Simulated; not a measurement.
# Relaxation around S on the N site in Li₉S₃N

S on the N site in Li₉S₃N, a crystal with space group Pm3̄m: charge state +1, in a supercell of 104 atoms. The atoms were relaxed with PBEsol.

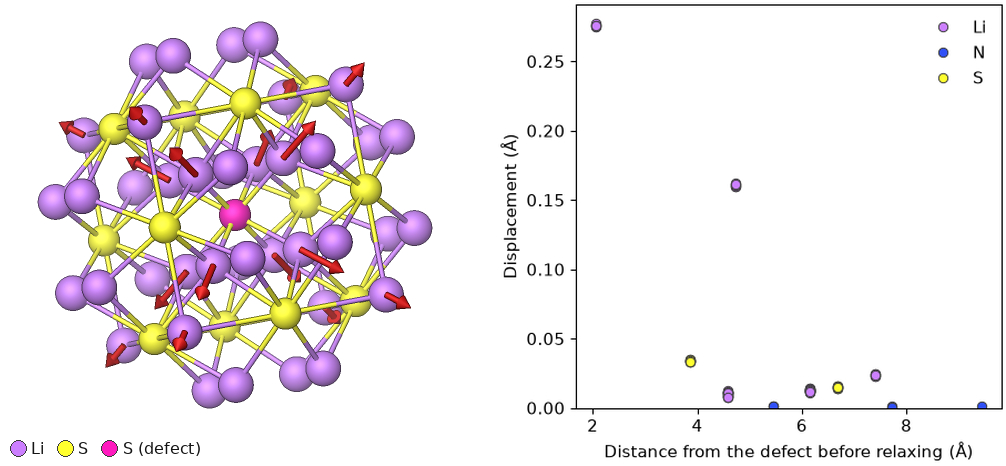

Left: the surroundings of the defect before relaxing, with arrows 5 times as long as the displacements. Right: how far each other atom moves.

The nearest neighbours of the S atom are eight Li. Their distance from it grows from 2.05 to 2.33 Å on average. The largest displacement of another atom is 0.28 Å; beyond 5.5 Å, half the shortest distance between a defect and its periodic image, no atom moves by more than 0.03 Å.

Run time: 1.8 min on 4 threads of Arm Neoverse V1, shared host (relaxation of atoms, PBEsol, Li72S25N7, 104 atoms, charge +1, k-mesh 1×1×1, cutoff 420 eV).
